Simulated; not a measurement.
**CeS (Fm-3m): phonons along a line and the smearing**

Aim: see how the phonons of CeS (Fm-3m) along the first symmetry line respond to the electronic smearing.

Program: an electronic-structure code. Level of theory: DFT PBEsol, scalar-relativistic, plane waves, PAW, the trivalent lanthanide norm-conserving with 4f in the core. Results are calculated unless marked as measured.

### 1. The starting structure

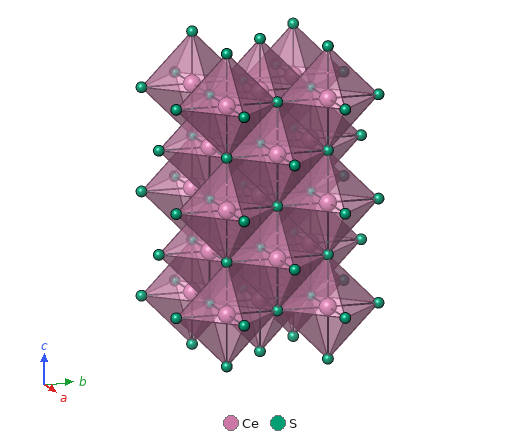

Start, viewed slightly off an axis; cerium pink, sulfur teal. 1×1×2 cells are drawn. This picture shows the conventional cell, with its axes. Some periodic images of atoms are drawn too.

### 2. Relaxation

Lattice constant and positions set the bands and the force constants, so the cell is relaxed first.

Input file input.yaml:

```yaml
crystal:
  lattice:
    - [0.0, 2.889, 2.889]
    - [2.889, 0.0, 2.889]
    - [2.889, 2.889, 0.0]
  atoms:
    - { symbol: Ce, position: [0.0, 0.0, 0.0] }
    - { symbol: S, position: [0.5, 0.5, 0.5] }
kpoints:
  mp_grid: { grid: [10, 10, 10] }
hamiltonian:
  xc: pbesol
  pseudopotentials:
    kind: paw
    paw: { Ce: "pseudopotentials/pbe/nc/lanthanide_3plus/Ce.nc.paw" }
scf:
  occupations: { method: gaussian, width: 0.1 }
output:
  forces: true
  stress: true
  eigenvalues: true
relax:
  adjacent_minimum: "off"
  f_tol: 0.005
  max_steps: 80
  cell: { stress_tol: 0.05 }
```

The run is started by

```sh
> dft run input.yaml --threads 4 --pin off --max-ram 8192MiB --backend cpu --events-out ev --progress --plain --runs-dir out
```

Numbers of over 12 decimals in the logs are rounded to 6 here.

Log:

```text
[the first part of the log is left out]
  E_xc         = -317.396137
  E_vxc        = -259.274043  (∫ρ·V_xc dr)
  E_paw        = -584.275009  (= ΣΔE_a)
  E_vpaw       = -5.074214  (= ΣTr[D̂ρ^β])
  E_aug_tail   = 0.000000  (compensation charges beyond the density's cutoff)
  E_ewald      = -1071.127594
  E_core_change = 0.061949  (= ΣΔE_core)
  E_smearing   = -0.005337  (= −TS)
  E_closure    = -0.000000  (closes the sum)
  Σ components = -1859.633960   (vs F -1859.633960, Δ=0.00e0)
--- Forces (eV/Å), atoms counted from 1 ---
  atom   1  Ce    -0.00000000    -0.00000000     0.00000000
  atom   2  S      0.00000000    -0.00000000    -0.00000000
  max |Σ_I F_I| component: 1.74e-29 eV/Å
--- Stress (GPa, compression-positive) ---
       -0.044195      -0.000000      -0.000000
       -0.000000      -0.044195       0.000000
       -0.000000       0.000000      -0.044195
  P = ⅓ Tr σ = -0.0442 GPa (-0.442 kbar)
--- Band table (eV; the first three rows and the last of 47) ---
  k-point 0: bands = ["-23.2740", "-5.9128", "-5.9128", "-5.9128", "-2.1469", "8.9224", "8.9224", "8.9224", "11.8093", "11.8093", "11.8093", "12.7453", "12.7453"]
  k-point 1: bands = ["-23.2680", "-6.0338", "-5.9181", "-5.9181", "-1.9906", "8.4625", "8.6209", "8.6209", "11.9264", "12.0080", "12.0080", "13.2323", "13.2323"]
  k-point 2: bands = ["-23.2525", "-6.3162", "-5.9318", "-5.9318", "-1.6103", "7.5572", "8.0318", "8.0318", "12.1964", "12.5448", "12.5448", "14.4093", "14.4093"]
  k-point 46: bands = ["-23.1920", "-6.4019", "-6.2874", "-6.2851", "-1.5341", "7.2082", "7.8999", "8.0009", "11.8992", "13.6150", "15.1161", "15.6688", "16.0537"]
--- Relaxed structure (3 steps of the walk, 2 accepted, 1 SCFs on fresh bases) ---
  F+E_penalty+E_count = -1859.63395979 eV   max|allowed force component| = 8.152e-30 eV/Å   (the final SCF, on the basis selected at the relaxed cell)
  cell:  # Å, volume = 48.9128 Å³
    - [0, 2.902669, 2.902669]
    - [2.902669, 0, 2.902669]
    - [2.902669, 2.902669, 0]
  atoms:
    - { symbol: Ce, position: [0, 0, 0] }
    - { symbol: S, position: [0.500000, 0.500000, 0.500000] }
```

The job ended after 3.1 s (4 threads of Arm Neoverse V2, shared host; peak memory 0.38 GiB).

The files freeze the 4f shell of Ce into the core, so its moment is left out.

Relaxation path:

```csv
step,energy less that of the first step (eV),largest force component (eV/Å),pressure (GPa),volume (Å³)
1,0.0000,0.0000,1.27,48.23
2,0.0029,0.0000,-1.74,49.89
3,-0.0026,0.0000,-0.04,48.91
4,-0.0026,0.0000,-0.04,48.91
```

The log counts 1 steps on a newly chosen plane-wave basis, not all of them marked here; energy and pressure can jump at such steps. Relaxation step 2 was tried and not accepted.

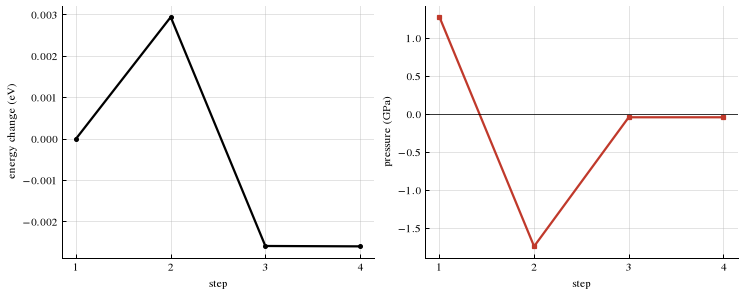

Energy and pressure along the relaxation.

```csv
"conventional cell, symmetrised",before,after,change
a (Å),5.778,5.805,+0.5 %
b (Å),5.778,5.805,+0.5 %
c (Å),5.778,5.805,+0.5 %
volume (Å³/atom),24.11,24.46,+1.4 %
```

Final coordinates:

```cif
data_structure
_symmetry_space_group_name_H-M 'P 1'
_symmetry_Int_Tables_number 1
_cell_length_a 4.1050
_cell_length_b 4.1050
_cell_length_c 4.1050
_cell_angle_alpha 60.000
_cell_angle_beta 60.000
_cell_angle_gamma 60.000
_cell_volume 48.91
loop_
_atom_site_label
_atom_site_type_symbol
_atom_site_fract_x
_atom_site_fract_y
_atom_site_fract_z
_atom_site_occupancy
Ce1 Ce 0.00000 0.00000 0.00000 1
S2 S 0.50000 0.50000 0.50000 1
```

Numbers from this step:

```
pressure          : -0.04419 GPa
volume per atom   : 24.46 Å³
metallic on mesh  : yes
gap on the k-mesh : 0 eV
```

The largest force is now zero by symmetry and the largest stress component 0.044 GPa, small enough for phonons.

### 3. Wavevectors along a line: Fermi–Dirac smearing of 0.1 eV

Each wavevector is solved by itself, so no interpolation smooths a dip of the branch.

Input file input.yaml:

```yaml
crystal:
  lattice:
    - [0.0, 2.9026687221, 2.9026687221]
    - [2.9026687221, 0.0, 2.9026687221]
    - [2.9026687221, 2.9026687221, 0.0]
  atoms:
    - { symbol: Ce, position: [0.0, 0.0, 0.0] }
    - { symbol: S, position: [0.5, 0.5, 0.5] }
kpoints:
  mp_grid: { grid: [16, 16, 16] }
hamiltonian:
  xc: pbesol
  pseudopotentials:
    kind: paw
    paw: { Ce: "pseudopotentials/pbe/nc/lanthanide_3plus/Ce.nc.paw" }
scf:
  occupations: { method: fermi_dirac, width: 0.1 }
output:
  eigenvalues: true
phonons:
  method: dfpt
  qpoints:
    - [0, 0, 0]
    - [0.0625, 0.0, 0.0625]
    - [0.1875, 0.0, 0.1875]
    - [0.3125, 0.0, 0.3125]
    - [0.4375, 0.0, 0.4375]
```

Log:

```text
Warning: <dir> the record states the generating functional pbe (its physics header spells it `PBE`), which answers neither for hamiltonian.xc's functional nor for the pbesol family's — results may be inconsistent (PPs are generated against a specific XC)
Ce: read from a norm-conserving record beside PAW files; such a site has no one-centre terms, and under a hybrid no exact exchange with its core (scaled_semilocal), whatever hamiltonian.pseudopotentials.frozen_core_exchange says
[...]
Crystal: 2 atoms, lattice volume = 48.913 Å³
Basis set: ecut = 653.07327 eV, 1837 PW (Γ), exchange–correlation on 72×72×72 points (8 copies of the dense FFT grid, shifted against one another)
Bands: 13, of which v1, the nominal top of the filled ones, is band 9 counted from 1 (8 counted from 0)
Symmetry: 48 space group operations
k-points: 145 of 4096
[...]
SCF iter   1: F=—  HF=-1859.764428 eV  |F-HF|=—  |Δ(HF+E_count)|=         —  Δρ=2.36e-2  dr2=3.77e-1  ethr=3.10e-3  ⟨swp⟩=5.3  Hψ=24164  notcnv=0
automatic band count: the SCF goes on with 17 bands, as 13 were too few: the levels above may hold too much charge
[...]
SCF iter   2: F=—  HF=-1859.677248 eV  |F-HF|=—  |Δ(HF+E_count)|=   8.72e-2  Δρ=1.13e-2  dr2=8.19e-2  ethr=2.22e-3  ⟨swp⟩=2.0  Hψ=3975  notcnv=0  defer=148
[...]
SCF iter   9: F=-1859.650925 eV  HF=-1859.650925 eV  |F-HF|=0.00e0  |Δ(HF+E_count)|=  1.21e-11  Δρ=2.68e-8  dr2=1.65e-13  ethr=1.00e-12  ⟨swp⟩=9.7  Hψ=11588  notcnv=0
SCF 1 converged in 9 iterations: F = -1859.650925 eV  dr2 = 1.65e-13
[...]
NSCF: frozen V_eff on 145 k-points
WARN: eigensolver did not converge in 9 slots of this pass, the one above among them; of largest residual over every band (k=35): 1 band(s) unlocked (lowest unlocked band 16, counted from 0; max residual 6.06e-4 eV among the unlocked bands, 6.06e-4 eV over every band); of lowest unlocked band (k=21): band 16
[...]
DFPT response loops at q = (0, 0, 0) (fractional): preconditioner auto → Kerker (q_TF=auto, 2.288 Å⁻¹) (partly filled bands, converged f_vac=0.000); β = 1.00, the filter's whole step (`scf.mixing.beta` (0.50) is not read by the response loops under this deck's `scf.mixing.preconditioner`; to damp them name `kerker` or `kerker_dos`, under which they read `scf.mixing.beta`, and type it under 1.00, their step now; both keys bind the ground state too); Broyden in place of MSR1
[...]
SCF converged after 9 iterations
Free energy (F): -1859.650925 eV
[...]
Internal energy: -1859.622298 eV  (E = F + TS)
E sigma→0 (E₀):  -1859.636611 eV
Entropy (-TS):   -0.028627 eV (-14.314 meV/atom)
Fermi energy:    11.999361 eV
[...]
--- Band table (eV; the first three rows and the last of 145) ---
  k-point 0: bands = [... 5 lower, 8.9226, 8.9226, 8.9226, 11.8092, 11.8092, 11.8092, 12.7450, 12.7450, ... 4 higher]
  k-point 1: bands = [... 5 lower, 8.7265, 8.7944, 8.7944, 11.8613, 11.8895, 11.8895, 12.9435, 12.9435, ... 4 higher]
  k-point 2: bands = [... 5 lower, 8.2518, 8.4825, 8.4825, 11.9787, 12.1130, 12.1130, 13.4797, 13.4797, ... 4 higher]
  k-point 144: bands = [... 5 lower, 7.0823, 7.9278, 7.9278, 12.7358, 12.7358, 15.2791, 15.5156, 16.0557, ... 4 higher]
--- Phonons (Γ-DFPT): 2 representative perturbations + reference (Σ response iterations 6) ---
  ASR residual: 1.589e-4 → 0.000e0 eV/Å²; symmetrization residual: 3.103e-7 eV/Å²
  ASR residual per site (eV/Å²): 1.59e-4 6.37e-5
  Γ frequencies (cm⁻¹): 0.00 0.00 0.00 264.33 264.33 264.33
  non-analytic LO–TO correction: not included (Born effective charges unavailable; polar crystals: no LO–TO splitting at Γ)
--- Phonons (arbitrary-q DFPT): 5 explicit q-points ---
  q = [0, 0, 0] (of the zone-centre solve; hermiticity 9.26e-8, symmetrization 5.18e-14): -0.00 0.00 0.00 264.33 264.33 264.33
  q = [0.0625, 0, 0.0625] (4 solved perturbations in 3616 linear systems a pass and spin channel, the states on 1160 of 4096 k-point pairs; hermiticity 1.14e-7, symmetrization 8.81e-12): 12.69 12.69 42.91 263.95 263.95 266.56
[...]
sum rule: each row above includes the acoustic sum rule's correction from the zone centre's row sums; it moved no ω² by more than (0.73 cm⁻¹)²
```

Elapsed: 5.2 min, on 4 threads; peak memory 3.2 GiB; 21 min of CPU time.

Each wavevector solved by linear response. The frequency by |q| along the line:

```csv
|q| along the line (Å⁻¹),mode 1 = mode 2 (cm⁻¹),mode 3 (cm⁻¹),mode 4 = mode 5 (cm⁻¹),mode 6 (cm⁻¹)
0.000,0,0,264,264
0.135,12.7,42.9,264,267
0.406,40.2,98.2,260,272
0.676,64.9,96.7,255,269
0.947,77.5,84.0,256,260
```

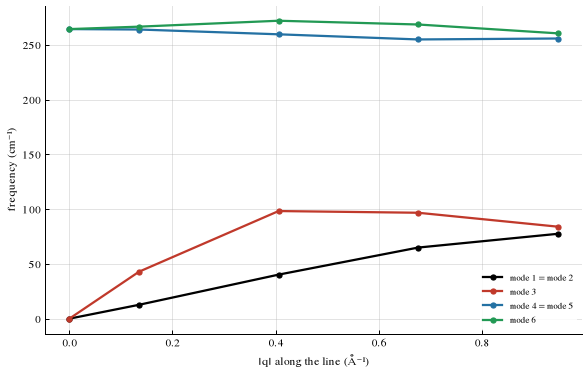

Frequency against |q| along the line.

### 4. Phonons along a line: Fermi–Dirac smearing of 0.25 eV

The smearing blurs the Fermi surface that screens the phonons; a Fermi–Dirac width is an electronic temperature.

Edit input.yaml of step 3 so:

```diff
@@ -16,3 +16,3 @@
 scf:
-  occupations: { method: fermi_dirac, width: 0.1 }
+  occupations: { method: fermi_dirac, width: 0.25 }
 output:
```

Wider smearing eases the sum over k-points of a metal but moves the result away from its zero-temperature value.

Log:

```text
[...]
band count auto-derived: 14, from the close of a first SCF at 13 (N_el = 17.0; filled up to band 9; 13 by the electrons, moments and atoms)
[...]
Crystal: 2 atoms, lattice volume = 48.913 Å³
Basis set: ecut = 653.07327 eV, 1837 PW (Γ), exchange–correlation on 72×72×72 points (8 copies of the dense FFT grid, shifted against one another)
Bands: 13, of which v1, the nominal top of the filled ones, is band 9 counted from 1 (8 counted from 0)
Symmetry: 48 space group operations
k-points: 145 of 4096
[...]
SCF iter   1: F=—  HF=-1859.840425 eV  |F-HF|=—  |Δ(HF+E_count)|=         —  Δρ=2.35e-2  dr2=3.74e-1  ethr=3.10e-3  ⟨swp⟩=5.0  Hψ=10275  notcnv=0
[...]
SCF iter   7: F=-1859.725756 eV  HF=-1859.725756 eV  |F-HF|=1.97e-9  |Δ(HF+E_count)|=   4.28e-8  Δρ=2.56e-6  dr2=1.93e-9  ethr=3.77e-10  ⟨swp⟩=1.0  Hψ=5088  notcnv=0
SCF 1, on 13 bands, converged in 7 iterations: F = -1859.725756 eV; the run's SCF on all bands comes behind
[...]
Bands: 14, of which v1, the nominal top of the filled ones, is band 9 counted from 1 (8 counted from 0)
[...]
iter 1 solved again at ethr=2.01e-6 eV; its pass at ethr=3.10e-3 eV (dr2=3.41e-4 eV) is discarded
SCF iter   1: F=—  HF=-1859.725763 eV  |F-HF|=—  |Δ(HF+E_count)|=         —  Δρ=2.69e-6  dr2=2.12e-9  ethr=2.01e-6  ⟨swp⟩=2.9  Hψ=31535  notcnv=0
[...]
eigensolver tolerance schedule: the retry pair's looser diagonalisation over-reported the residual by 160522.13 of it (diagonalisation noise at an unbounded share of the residual, at the tolerance the schedule requests for it); recorded, not acted on — ethr = c·dr2/N_el stays at c = 1.0e-1
[...]
SCF iter   2: F=—  HF=-1859.725763 eV  |F-HF|=—  |Δ(HF+E_count)|=   2.07e-7  Δρ=1.95e-6  dr2=1.07e-9  ethr=1.25e-11  ⟨swp⟩=3.8  Hψ=6529  notcnv=0
[...]
SCF iter   4: F=-1859.725763 eV  HF=-1859.725763 eV  |F-HF|=1.14e-12  |Δ(HF+E_count)|=  2.03e-10  Δρ=9.57e-8  dr2=2.42e-12  ethr=1.00e-12  ⟨swp⟩=6.0  Hψ=13887  notcnv=0
SCF 2 converged in 4 iterations: F = -1859.725763 eV  dr2 = 2.42e-12
[...]
SCF converged after 11 iterations (7 of them on 13 bands)
Free energy (F): -1859.725763 eV
[...]
Internal energy: -1859.549794 eV  (E = F + TS)
E sigma→0 (E₀):  -1859.637778 eV
Entropy (-TS):   -0.175969 eV (-87.985 meV/atom)
Fermi energy:    11.965499 eV
[...]
--- Band table (eV; the first three rows and the last of 145) ---
  k-point 0: bands = [... 5 lower, 8.9231, 8.9231, 8.9231, 11.8109, 11.8109, 11.8109, 12.7475, 12.7475, ... 6 higher]
  k-point 1: bands = [... 5 lower, 8.7271, 8.7951, 8.7951, 11.8629, 11.8912, 11.8912, 12.9459, 12.9459, ... 6 higher]
  k-point 2: bands = [... 5 lower, 8.2524, 8.4832, 8.4832, 11.9802, 12.1148, 12.1148, 13.4821, 13.4821, ... 6 higher]
  k-point 144: bands = [... 5 lower, 7.0830, 7.9287, 7.9287, 12.7373, 12.7373, 15.2822, 15.5180, 16.0592, ... 6 higher]
[...]
ASR residual: 5.084e-4 → 0.000e0 eV/Å²; symmetrization residual: 6.137e-7 eV/Å²
  ASR residual per site (eV/Å²): 5.08e-4 4.49e-5
  Γ frequencies (cm⁻¹): 0.00 0.00 0.00 259.82 259.82 259.82
[...]
--- Phonons (arbitrary-q DFPT): 5 explicit q-points ---
[...]
```

Wall time 6 min (4 threads); peak memory 3.5 GiB; 24 min of CPU time.

Each wavevector solved by linear response. Frequency against |q| along the line:

```csv
|q| along the line (Å⁻¹),mode 1 = mode 2 (cm⁻¹),mode 3 (cm⁻¹),mode 4 = mode 5 (cm⁻¹),mode 6 (cm⁻¹)
0.000,0,0,260,260
0.135,13.1,42.9,259,262
0.406,40.1,98.6,256,270
0.676,63.4,98.1,252,267
0.947,74.9,81.0,253,258
```

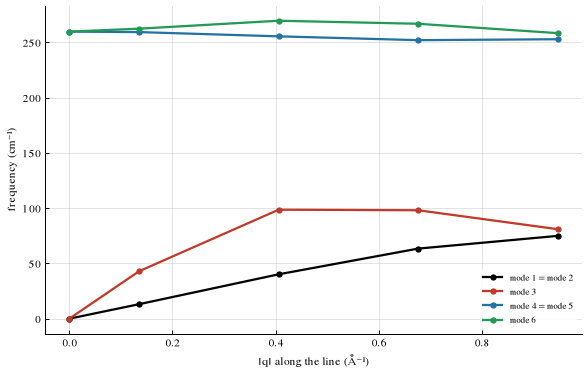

Frequency against |q| along the line.

Against step 3 (now smearing width 0.25 eV), the free energy moves by -37.4 meV an atom.

### 5. Wavevectors along a line: Fermi–Dirac smearing of 0.04 eV

Each wavevector is solved by itself, so no interpolation smooths a dip of the branch.

Edit input.yaml of step 4 so:

```diff
@@ -16,3 +16,3 @@
 scf:
-  occupations: { method: fermi_dirac, width: 0.25 }
+  occupations: { method: fermi_dirac, width: 0.04 }
 output:
```

Narrower smearing comes nearer the zero-temperature value but asks more of the mesh.

Log:

```text
[...]
Crystal: 2 atoms, lattice volume = 48.913 Å³
Basis set: ecut = 653.07327 eV, 1837 PW (Γ), exchange–correlation on 72×72×72 points (8 copies of the dense FFT grid, shifted against one another)
Bands: 13, of which v1, the nominal top of the filled ones, is band 9 counted from 1 (8 counted from 0)
Symmetry: 48 space group operations
k-points: 145 of 4096
[...]
SCF iter   1: F=—  HF=-1859.752191 eV  |F-HF|=—  |Δ(HF+E_count)|=         —  Δρ=2.34e-2  dr2=3.69e-1  ethr=3.10e-3  ⟨swp⟩=5.7  Hψ=10993  notcnv=0
[...]
SCF iter   9: F=-1859.639080 eV  HF=-1859.639080 eV  |F-HF|=1.14e-12  |Δ(HF+E_count)|=  1.68e-11  Δρ=2.27e-8  dr2=1.01e-13  ethr=1.00e-12  ⟨swp⟩=5.8  Hψ=7829  notcnv=0
SCF 1 converged in 9 iterations: F = -1859.639080 eV  dr2 = 1.01e-13
[...]
SCF converged after 9 iterations
Free energy (F): -1859.639080 eV
[...]
Internal energy: -1859.634614 eV  (E = F + TS)
E sigma→0 (E₀):  -1859.636847 eV
Entropy (-TS):   -0.004466 eV (-2.233 meV/atom)
Fermi energy:    12.003170 eV
[...]
--- Band table (eV; the first three rows and the last of 145) ---
  k-point 0: bands = [... 5 lower, 8.9224, 8.9224, 8.9224, 11.8090, 11.8090, 11.8090, 12.7447, 12.7447]
  k-point 1: bands = [... 5 lower, 8.7264, 8.7943, 8.7943, 11.8610, 11.8892, 11.8892, 12.9432, 12.9432]
  k-point 2: bands = [... 5 lower, 8.2517, 8.4824, 8.4824, 11.9785, 12.1127, 12.1127, 13.4794, 13.4794]
  k-point 144: bands = [... 5 lower, 7.0822, 7.9276, 7.9276, 12.7356, 12.7356, 15.2787, 15.5153, 16.0553]
[...]
ASR residual: 4.941e-5 → 0.000e0 eV/Å²; symmetrization residual: 2.507e-7 eV/Å²
  ASR residual per site (eV/Å²): 4.94e-5 2.13e-5
  Γ frequencies (cm⁻¹): 0.00 0.00 0.00 265.23 265.23 265.23
[...]
--- Phonons (arbitrary-q DFPT): 5 explicit q-points ---
[...]
```

The job ended after 4.9 min (4 threads; peak memory 2.8 GiB; 19 min of CPU time).

(Part 1 of 2 ends here.)

[Logs are printed without paths, hosts, clocks, repeated set-up lines and the standing remarks that a program may print on its own settings, such as how far it seeks lower states.]

[Hosts, paths, dates, database ids (printed as entryN), source tags and the programs' standing remarks are cut or masked in the printed files.]
